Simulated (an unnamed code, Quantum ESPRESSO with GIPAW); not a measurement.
# Shieldings and field gradients in KRb2ScF6

Aim: the magnetic shielding tensor of every site in KRb2ScF6 and the field gradients at its nuclei.

Main program and level: Quantum ESPRESSO with GIPAW 8.0dev (patched build); DFT, PBEsol, plane-wave PAW (pslibrary 1.0.0 recipes), scalar-relativistic, GIPAW; a patched development version of the program.

## Step 1: Starting point

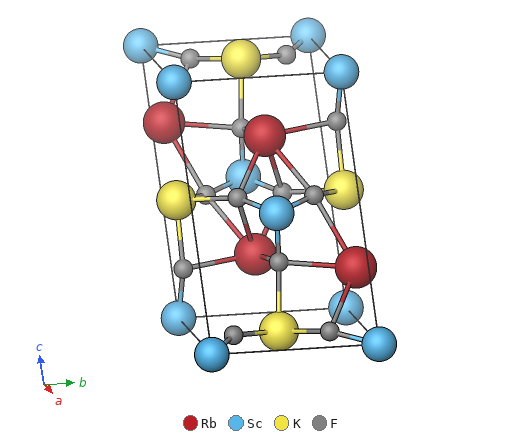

The starting structure, seen slightly off an axis (rubidium red, scandium blue, potassium yellow, fluorine grey). Bonds to atoms that aren't drawn are left out. Some periodic images of atoms are drawn too.

The cell is an entry of the Crystallography Open Database; it need not be the form that is stable at ambient conditions.

This structure had its atoms relaxed beforehand (DFT, PBEsol, plane-wave PAW (pslibrary 1.0.0 recipes), Quantum ESPRESSO with GIPAW), starting from the database entry, since shieldings follow bond lengths closely.

## Step 2: Ground state

GIPAW is a response on top of the ground state, so the wavefunctions come first. Their errors pass straight into the induced current, hence the tight threshold. No empty states are asked for: the response is solved without them. The mesh has a spacing of 0.41 Å⁻¹ at most. The PAW files were made with ld1.x from the pslibrary 1.0.0 recipes, with GIPAW reconstruction switched on (the recipe of F slightly mended, as the packaged one fails to give a sound file).

run_scf.py

```python
from ase import Atoms
from ase.calculators.espresso import Espresso, EspressoProfile

atoms = Atoms(
    ['Rb', 'Rb', 'Rb', 'Rb', 'Sc', 'Sc', 'K', 'K', 'F', 'F', 'F', 'F', 'F', 'F', 'F', 'F', 'F', 'F', 'F', 'F'],
    cell=[
        [6.36300000, 0.00000000, 0.00000000],
        [0.00000000, 6.34900000, 0.00000000],
        [-6.34730426, 0.00000000, 8.99298630],
    ],
    scaled_positions=[
        [0.75559181, 0.53416811, 0.75074149],
        [0.24440819, 0.03416811, 0.74925851],
        [0.24440819, 0.46583189, 0.24925851],
        [0.75559181, 0.96583189, 0.25074149],
        [-0.00000000, 0.50000000, 0.50000000],
        [0.00000000, 0.00000000, 0.00000000],
        [0.50000000, 0.50000000, 0.00000000],
        [0.50000000, -0.00000000, 0.50000000],
        [0.13797311, 0.24050137, 0.46187264],
        [0.86202689, 0.74050137, 0.03812736],
        [0.86202689, 0.75949863, 0.53812736],
        [0.13797311, 0.25949863, 0.96187264],
        [0.77895871, 0.31793835, 0.53462615],
        [0.22104129, 0.81793835, 0.96537385],
        [0.22104129, 0.68206165, 0.46537385],
        [0.77895871, 0.18206165, 0.03462615],
        [0.28789456, 0.47956781, 0.71847902],
        [0.71210544, 0.97956781, 0.78152098],
        [0.71210544, 0.52043219, 0.28152098],
        [0.28789456, 0.02043219, 0.21847902],
    ],
    pbc=True,
)
atoms.calc = Espresso(
    profile=EspressoProfile(command='mpirun -np 8 pw.x -nk 4', pseudo_dir='./'),
    pseudopotentials={
        'Rb': 'Rb.pbesol-spn-kjpaw_psl.1.0.0-gipaw.UPF',
        'Sc': 'Sc.pbesol-spn-kjpaw_psl.1.0.0-gipaw.UPF',
        'K': 'K.pbesol-spn-kjpaw_psl.1.0.0-gipaw.UPF',
        'F': 'F.pbesol-n-kjpaw_psl.1.0.0-gipaw.UPF',
    },
    input_data={
        'control': {'calculation': 'scf', 'prefix': 'x', 'outdir': './tmp/'},
        'system': {'ecutwfc': 60, 'ecutrho': 410, 'nbnd': 80},
        'electrons': {'conv_thr': 1.0e-10, 'mixing_beta': 0.7, 'electron_maxstep': 100},
    },
    kpts=(3, 3, 2),
    koffset=(1, 1, 1),
)
print('energy', atoms.get_potential_energy(), 'eV')
```

ASE writes espresso.pwi from it and starts pw.x, whose log goes to espresso.pwo.

Launch:

```bash
python run_scf.py
```

Log:

```text
Warning: card &CELL ignored
Warning: card &FCP ignored
Warning: card &RISM ignored

     using ibrav=0 with symmetry is DISCOURAGED, use correct ibrav instead

     bravais-lattice index     =            0
     lattice parameter (alat)  =      12.0243  a.u.
     unit-cell volume          =    2451.7026 (a.u.)^3
     number of atoms/cell      =           20
     number of atomic types    =            4
     number of electrons       =       160.00
     number of Kohn-Sham states=           80
     kinetic-energy cutoff     =      60.0000  Ry
     charge density cutoff     =     410.0000  Ry
     scf convergence threshold =      1.0E-10
     mixing beta               =       0.7000
     number of iterations used =            8  plain     mixing
     Exchange-correlation= SLA-PW-PSX-PSC
                           (   1   4  10   8   0   0   0)
[...]
Rb                9.00    85.46780     Rb( 1.00)
     Sc               11.00    44.95591     Sc( 1.00)
     K                 9.00    39.09830     K ( 1.00)
     F                 7.00    18.99840     F ( 1.00)

      4 Sym. Ops., with inversion, found ( 2 have fractional translation)
[...]
number of k points=     6
[...]
Dense  grid:   343821 G-vectors     FFT dimensions: (  80,  80, 144)

     Smooth grid:   153955 G-vectors     FFT dimensions: (  60,  60, 108)

     Check: negative core charge=   -0.000004

     Initial potential from superposition of free atoms

     starting charge     159.8697, renormalised to     160.0000
     Starting wfcs are  116 randomized atomic wfcs

     Self-consistent Calculation

     iteration #  1     ecut=    60.00 Ry     beta= 0.70
     Davidson diagonalization with overlap
     ethr =  1.00E-02,  avg # of iterations =  1.0

     total energy              =   -2184.36833079 Ry
     estimated scf accuracy    <       2.77106931 Ry

     iteration #  2     ecut=    60.00 Ry     beta= 0.70
     Davidson diagonalization with overlap
     ethr =  1.73E-03,  avg # of iterations =  5.0

     total energy              =   -2185.03659496 Ry
     estimated scf accuracy    <       4.16301978 Ry

     iteration #  3     ecut=    60.00 Ry     beta= 0.70
     Davidson diagonalization with overlap
     ethr =  1.73E-03,  avg # of iterations =  6.0

     total energy              =   -2185.79702391 Ry
     estimated scf accuracy    <       0.01641892 Ry

[...]
total energy              =   -2185.82281265 Ry
[...]
iteration # 15     ecut=    60.00 Ry     beta= 0.70
     Davidson diagonalization with overlap
     ethr =  1.36E-13,  avg # of iterations =  5.7

     total energy              =   -2185.82281265 Ry
     estimated scf accuracy    <          7.8E-10 Ry

     iteration # 16     ecut=    60.00 Ry     beta= 0.70
     Davidson diagonalization with overlap
     ethr =  1.36E-13,  avg # of iterations =  6.0

     End of self-consistent calculation
     [one-electron energies left out]

!    total energy              =   -2185.82281265 Ry
     total all-electron energy =    -31686.966183 Ry
     estimated scf accuracy    <          1.6E-11 Ry

     The total energy is the sum of the following terms:
     one-electron contribution =    -533.39004351 Ry
     hartree contribution      =     349.91021723 Ry
     xc contribution           =    -247.92842385 Ry
     ewald contribution        =    -687.05077830 Ry
     one-center paw contrib.   =   -1067.36378422 Ry

     convergence has been achieved in  16 iterations
[...]
JOB DONE.
```

Elapsed: 2.1 min, on 8 MPI ranks of Arm Neoverse V1, shared host; peak memory 2.8 GiB; 17 min of CPU time.

It converged in 16 cycles to an estimated accuracy of 2e-11 Ry, on 6 irreducible k-points.

## Step 3: Shieldings

The job finds the current that a weak uniform field induces (applied as a long wave, q_gipaw) and the field that this current makes at each nucleus. On atoms with p or d valence electrons much of the paramagnetic part arises close to the nucleus, where the PAW partial waves rebuild the true states. pawproj makes the reconstruction use the PAW data sets' own projectors.

nmr.in

```
&inputgipaw
  job = 'nmr'
  prefix = 'x'
  tmp_dir = './tmp/'
  restart_mode = 'from_scratch'
  verbosity = 'low'
  q_gipaw = 0.01
  spline_ps = .true.
  conv_threshold = 1.0d-11
  use_nmr_macroscopic_shape = .false.
  pawproj(1) = .true.
  pawproj(2) = .true.
  pawproj(3) = .true.
  pawproj(4) = .true.
/
```

Launch:

```bash
mpirun -np 8 gipaw.x -in nmr.in > nmr.out
```

Log:

```text
[banner, memory and clock lines left out]
[a note of our patched build left out]

     Parallelizing q-star over 1 images

     IMPORTANT: XC functional enforced from input :
     Exchange-correlation= PBESOL
                           (   1   4  10   8   0   0   0)
     Any further DFT definition will be discarded
     Please, verify this is what you really want

     Check: negative core charge=   -0.000004
[...]
projs nearly linearly dependent: l=0  n1,n2= 1, 2  s=  0.99580793
[...]
projs nearly linearly dependent: l=0  n1,n2= 1, 2  s=  0.99583929
[...]
alpha_pv=     90.5406 eV

     spline_ps is .false., expect some extrapolation errors

     q-space interpolation up to    72.00 Rydberg

     GIPAW job: nmr
     NMR macroscopic correction: no
[...]
Computing the magnetic susceptibility     isolve=0    ethr=  0.1000E-10
     Starting from scratch
     k-point #    1 of     6      pool #  1    cpu time:       2.5
[...]
End of magnetic susceptibility calculation

     f-sum rule (1st term):
          -151.1574          0.0000         -0.0004
             0.0000       -151.1590          0.0000
            -0.0006          0.0000       -151.1602

     f-sum rule (2nd term):
            -5.4220          0.0000          0.0002
             0.0000         -5.4202          0.0000
             0.0004          0.0000         -5.4199

     f-sum rule (should be  -156.5471):
          -156.5793          0.0000         -0.0002
             0.0000       -156.5792          0.0000
            -0.0002          0.0000       -156.5802

[... susceptibilities left out ...]
     Contributions to the NMR chemical shifts: -------------------------------

     Macroscopic shape contribution in ppm:                    0.00
             0.0000          0.0000          0.0000
             0.0000          0.0000          0.0000
             0.0000          0.0000          0.0000

     Core contribution in ppm:

     Atom  1  Rb  pos: (  0.006702  0.532993  1.061042)  core sigma:        3326.77
     Atom  2  Rb  pos: ( -0.503002  0.034093  1.058946)  core sigma:        3326.77
     Atom  3  Rb  pos: ( -0.004235  0.464807  0.352283)  core sigma:        3326.77
     Atom  4  Rb  pos: (  0.505469  0.963707  0.354379)  core sigma:        3326.77
     Atom  5  Sc  pos: ( -0.498767  0.498900  0.706662)  core sigma:        1336.06
     Atom  6  Sc  pos: (  0.000000  0.000000  0.000000)  core sigma:        1336.06
     Atom  7  K   pos: (  0.500000  0.498900  0.000000)  core sigma:        1192.38
     Atom  8  K   pos: (  0.001233  0.000000  0.706662)  core sigma:        1192.38
     Atom  9  F   pos: ( -0.322760  0.239972  0.652776)  core sigma:         305.83
     Atom 10  F   pos: (  0.823994  0.738872  0.053886)  core sigma:         305.83
     Atom 11  F   pos: (  0.325227  0.757828  0.760549)  core sigma:         305.83
     Atom 12  F   pos: ( -0.821527  0.258928  1.359439)  core sigma:         305.83
     Atom 13  F   pos: (  0.245651  0.317239  0.755600)  core sigma:         305.83
     Atom 14  F   pos: ( -0.741951  0.816139  1.364387)  core sigma:         305.83
     Atom 15  F   pos: ( -0.243185  0.680561  0.657724)  core sigma:         305.83
     Atom 16  F   pos: (  0.744418  0.181661  0.048938)  core sigma:         305.83
     Atom 17  F   pos: ( -0.428812  0.478513  1.015444)  core sigma:         305.83
     Atom 18  F   pos: ( -0.067488  0.977413  1.104543)  core sigma:         305.83
     Atom 19  F   pos: (  0.431279  0.519287  0.397881)  core sigma:         305.83
     Atom 20  F   pos: (  0.069954  0.020387  0.308782)  core sigma:         305.83

     Bare contribution in ppm:

     Atom  1  Rb  pos: (  0.006702  0.532993  1.061042)  bare sigma:         111.41
[...]
Atom  2  Rb  pos: ( -0.503002  0.034093  1.058946)  bare sigma:         111.41
[...]
Atom  3  Rb  pos: ( -0.004235  0.464807  0.352283)  bare sigma:         111.41
[...]
Atom  4  Rb  pos: (  0.505469  0.963707  0.354379)  bare sigma:         111.41
[...]
Atom  5  Sc  pos: ( -0.498767  0.498900  0.706662)  bare sigma:           4.73
[...]
Atom  6  Sc  pos: (  0.000000  0.000000  0.000000)  bare sigma:           4.73
[...]
Atom  7  K   pos: (  0.500000  0.498900  0.000000)  bare sigma:         119.19
[...]
Atom  8  K   pos: (  0.001233  0.000000  0.706662)  bare sigma:         119.19
[...]
Atom  9  F   pos: ( -0.322760  0.239972  0.652776)  bare sigma:          64.44
[...]
Atom 10  F   pos: (  0.823994  0.738872  0.053886)  bare sigma:          64.44
[...]
Atom 11  F   pos: (  0.325227  0.757828  0.760549)  bare sigma:          64.44
[...]
Atom 12  F   pos: ( -0.821527  0.258928  1.359439)  bare sigma:          64.44
[...]
Atom 13  F   pos: (  0.245651  0.317239  0.755600)  bare sigma:          64.35
[...]
Atom 14  F   pos: ( -0.741951  0.816139  1.364387)  bare sigma:          64.35
[...]
Atom 15  F   pos: ( -0.243185  0.680561  0.657724)  bare sigma:          64.35
[...]
Atom 17  F   pos: ( -0.428812  0.478513  1.015444)  para_oo sigma:           2.56
[...]
Atom 18  F   pos: ( -0.067488  0.977413  1.104543)  para_oo sigma:           2.56
[...]
Atom 19  F   pos: (  0.431279  0.519287  0.397881)  para_oo sigma:           2.56
[...]
Atom 20  F   pos: (  0.069954  0.020387  0.308782)  para_oo sigma:           2.56
[...]
Paramagnetic US L_R Q_R contribution in ppm:

     Atom  1  Rb  pos: (  0.006702  0.532993  1.061042)  para_lq sigma:         718.77
[...]
Atom  2  Rb  pos: ( -0.503002  0.034093  1.058946)  para_lq sigma:         718.77
[...]
Atom  3  Rb  pos: ( -0.004235  0.464807  0.352283)  para_lq sigma:         718.77
[...]
Atom  4  Rb  pos: (  0.505469  0.963707  0.354379)  para_lq sigma:         718.77
[...]
Atom  5  Sc  pos: ( -0.498767  0.498900  0.706662)  para_lq sigma:        -388.23
[...]
Atom  6  Sc  pos: (  0.000000  0.000000  0.000000)  para_lq sigma:        -388.23
[...]
Atom  7  K   pos: (  0.500000  0.498900  0.000000)  para_lq sigma:         100.84
[...]
Atom  8  K   pos: (  0.001233  0.000000  0.706662)  para_lq sigma:         100.84
[...]
Atom  9  F   pos: ( -0.322760  0.239972  0.652776)  para_lq sigma:        -321.35
[...]
Atom 10  F   pos: (  0.823994  0.738872  0.053886)  para_lq sigma:        -321.35
[...]
Atom 11  F   pos: (  0.325227  0.757828  0.760549)  para_lq sigma:        -321.35
[...]
Atom 12  F   pos: ( -0.821527  0.258928  1.359439)  para_lq sigma:        -321.35
[...]
Atom 13  F   pos: (  0.245651  0.317239  0.755600)  para_lq sigma:        -321.31
[...]
Atom 14  F   pos: ( -0.741951  0.816139  1.364387)  para_lq sigma:        -321.31
[...]
Atom 15  F   pos: ( -0.243185  0.680561  0.657724)  para_lq sigma:        -321.31
[...]
Atom 16  F   pos: (  0.744418  0.181661  0.048938)  para_lq sigma:        -321.31
[...]
Atom 17  F   pos: ( -0.428812  0.478513  1.015444)  para_lq sigma:        -320.81
[...]
Atom 18  F   pos: ( -0.067488  0.977413  1.104543)  para_lq sigma:        -320.81
[...]
Atom 19  F   pos: (  0.431279  0.519287  0.397881)  para_lq sigma:        -320.81
[...]
Atom 20  F   pos: (  0.069954  0.020387  0.308782)  para_lq sigma:        -320.81
[...]
Total NMR chemical shifts in ppm: ---------------------------------------
     (adopting the Simpson convention for anisotropy and asymmetry)-----------

     Atom  1  Rb  pos: (  0.006702  0.532993  1.061042)  Total sigma:        3168.95
          3178.1925        -21.7790         -3.4232
           -19.8385       3164.7785          5.4238
             6.9814          7.7350       3163.8689

     Rb      1    anisotropy:     36.91    eta:    0.7694
[...]
Atom  2  Rb  pos: ( -0.503002  0.034093  1.058946)  Total sigma:        3168.95
[... its tensor is left out ...]
     Atom  3  Rb  pos: ( -0.004235  0.464807  0.352283)  Total sigma:        3168.95
[... its tensor is left out ...]
     Atom  4  Rb  pos: (  0.505469  0.963707  0.354379)  Total sigma:        3168.95
[... its tensor is left out ...]
     Atom  5  Sc  pos: ( -0.498767  0.498900  0.706662)  Total sigma:         747.98
           748.2830         -1.0546         -1.4199
            -0.9486        747.9470         -4.8644
            -1.4443         -4.0032        747.7225

     Sc      5    anisotropy:     -7.70    eta:    0.6784
[...]
Atom  6  Sc  pos: (  0.000000  0.000000  0.000000)  Total sigma:         747.98
[... its tensor is left out ...]
     Atom  7  K   pos: (  0.500000  0.498900  0.000000)  Total sigma:        1176.13
          1177.1824         -3.0207          2.9463
            -0.4860       1174.3222          3.0605
            -1.1507          3.0596       1176.8847

     K       7    anisotropy:     -6.80    eta:    0.2504
[...]
Atom  8  K   pos: (  0.001233  0.000000  0.706662)  Total sigma:        1176.13
[... its tensor is left out ...]
     Atom  9  F   pos: ( -0.322760  0.239972  0.652776)  Total sigma:         158.01
           156.6911       -112.6084        -15.9780
          -110.3371        234.4013         39.5828
           -16.2817         38.4334         82.9484

     F       9    anisotropy:    244.07    eta:    0.1148
[...]
Atom 10  F   pos: (  0.823994  0.738872  0.053886)  Total sigma:         158.01
[... its tensor is left out ...]
     Atom 11  F   pos: (  0.325227  0.757828  0.760549)  Total sigma:         158.01
[... its tensor is left out ...]
     Atom 12  F   pos: ( -0.821527  0.258928  1.359439)  Total sigma:         158.01
[... its tensor is left out ...]
     Atom 13  F   pos: (  0.245651  0.317239  0.755600)  Total sigma:         157.52
           231.3349        114.8410        -30.0696
           114.4273        161.5510        -12.2896
           -29.8149         -8.8155         79.6778

     F      13    anisotropy:    243.87    eta:    0.1142
[...]
Atom 14  F   pos: ( -0.741951  0.816139  1.364387)  Total sigma:         157.52
[... its tensor is left out ...]
     Atom 15  F   pos: ( -0.243185  0.680561  0.657724)  Total sigma:         157.52
[... its tensor is left out ...]
     Atom 16  F   pos: (  0.744418  0.181661  0.048938)  Total sigma:         157.52
[... its tensor is left out ...]
     Atom 17  F   pos: ( -0.428812  0.478513  1.015444)  Total sigma:         154.07
            89.7641          5.6938         46.7813
             4.2997         69.7120        -11.4249
            47.6473        -14.1113        302.7485

     F      17    anisotropy:    238.82    eta:    0.1156
[...]
Atom 18  F   pos: ( -0.067488  0.977413  1.104543)  Total sigma:         154.07
[... its tensor is left out ...]
     Atom 19  F   pos: (  0.431279  0.519287  0.397881)  Total sigma:         154.07
[... its tensor is left out ...]
     Atom 20  F   pos: (  0.069954  0.020387  0.308782)  Total sigma:         154.07
[... its tensor is left out ...]
```

Run time: 21 min. Hardware: 8 MPI ranks; peak memory 1.9 GiB; 2.8 h of CPU time.

The f-sum rule is met to 0.033 of 156.5 (0.02 %). Converged shieldings require that this miss be small, but a small miss does not prove them.

From the symmetric part of each tensor, with principal values σ11 ≤ σ22 ≤ σ33: σ_iso is their mean, the span is σ33 − σ11 and the skew 3(σ_iso − σ22)/span. (gipaw.x prints an anisotropy in another convention.)

| site | atom no. | atoms in cell | σ_iso (ppm) | span (ppm) | skew |
| --- | --- | --- | --- | --- | --- |
| Rb | 1 | 4 | 3169 | 46 | 0.18 |
| Sc | 5 | 2 | 748 | 9 | -0.26 |
| K | 7 | 2 | 1176.1 | 7.4 | -0.69 |
| F(1) | 9 | 4 | 158.0 | 253.4 | 0.85 |
| F(2) | 13 | 4 | 157.5 | 253.2 | 0.85 |
| F(3) | 17 | 4 | 154.1 | 248.0 | 0.85 |

The macroscopic shape term is switched off. For a spherical sample the valence susceptibility of this run would add about 7 ppm to every site, a rough estimate, since the susceptibility converges slowly and lacks part of the PAW terms. Differences within the crystal don't depend on it, but shieldings of different compounds can't be compared to better than a few ppm without it.

In this run the largest span is that of F(1) (site symmetry 1), with principal values 67.3, 86.0 and 320.7 ppm. On F(1) the most shielded direction lies along its short bond to Sc: a field along the bond can't mix the bonding orbital with those across it, so the paramagnetic term is smallest there. On F(2) the most shielded direction lies along its short bond to Sc: a field along the bond can't mix the bonding orbital with those across it, so the paramagnetic term is smallest there.

How the isotropic values are made up (ppm). The core part is that of the free atom's core; bare is the current of the smooth valence states; the last two are what the PAW spheres add to the diamagnetic and the paramagnetic current:

| site | core | bare | reconstruction, dia | reconstruction, para |
| --- | --- | --- | --- | --- |
| Rb | 3326.8 | 111.4 | -16.0 | -253.2 |
| Sc | 1336.1 | 4.7 | -9.5 | -583.3 |
| K | 1192.4 | 119.2 | -3.5 | -131.9 |
| F(1) | 305.8 | 64.4 | 43.0 | -255.3 |
| F(2) | 305.8 | 64.3 | 43.0 | -255.7 |
| F(3) | 305.8 | 63.7 | 43.1 | -258.5 |

[end of part 1 of 2]

[Banner, clock, file and message-heading lines were taken out of the pw.x and gipaw.x logs.]

[Logs are printed without paths, hosts, clocks, repeated set-up lines and the standing remarks that a program may print on its own settings, such as how far it seeks lower states.]

[Hosts, paths, dates, database ids (printed as entryN), source tags and the programs' standing remarks are cut or masked in the printed files.]

[Where no reference line passes its bar on scatter, no shift is given, so a measured shift of this compound may stand uncompared.]
